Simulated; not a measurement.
# MgO: vibrational heat capacity

Periclase (MgO), cubic, space group Fm3̄m (No. 225), a = 4.161 Å. The phonons behind the curve were computed with LDA from displaced atoms in supercells that cover a 6 × 6 × 6 mesh of wavevectors (a plane-wave cutoff of 420 eV and 12 × 12 × 12 k-points for the unit cell), at the computed lattice constants.

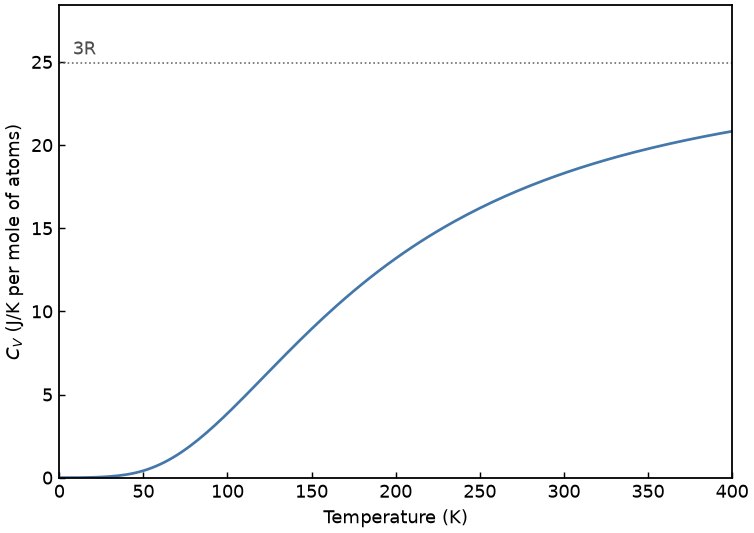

At 300 K the heat capacity is 18.3 J/K per mole of atoms, 73 % of the classical 3R = 24.9. Half of 3R is reached at 190 K. The highest phonon frequency is 714 cm⁻¹, which corresponds to 1028 K: far below that temperature the stiffest modes are hardly excited. The calculation is harmonic and at constant volume, so a measured heat capacity at constant pressure lies somewhat higher at high temperature.

Cost of the run (finite-displacement phonons and thermal conductivity, LDA, MgO, 2 atoms in the unit cell, k-mesh 12×12×12, cutoff 420 eV, q-mesh 6×6×6, third-order supercell 3×3×3, dense mesh 15×15×15): 2.7 min of wall time on 1 × NVIDIA GB200 (shared by up to 2 runs) with 18 threads of Arm Neoverse V2, shared host.
